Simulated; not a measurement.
# A hop: V_H in AlH₃

An H vacancy in AlH₃ (Fd3̄m), in a supercell of 64 atoms with charge +1. A path for an H atom between two relaxed sites was found by the nudged elastic band method with five images, the highest of which climbs to the saddle (PBEsol). Points are images; the line only guides the eye.

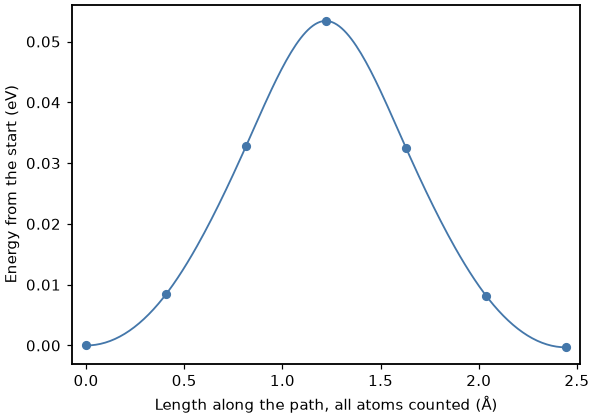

The barrier is 0.05 eV, the same both ways to within 0.01 eV. At the highest image the moving H atom is 1.69 Å from its nearest neighbour, an Al atom, against 1.68 Å at the start. With an assumed attempt frequency of 10¹³ per second, that means about 2.1 × 10¹² hops per second at 400 K. No image-charge correction is applied; it largely cancels along a path at fixed charge. The host's structure is taken as given; whether AlH₃ has it at room conditions isn't tested.

Unless a measurement is named, the values are calculated.

Run time: 86 s on 4 threads of Arm Neoverse V2, shared host (nudged elastic band, PBEsol, Al16H47, 63 atoms, charge +1, k-mesh 1×1×1, cutoff 420 eV).
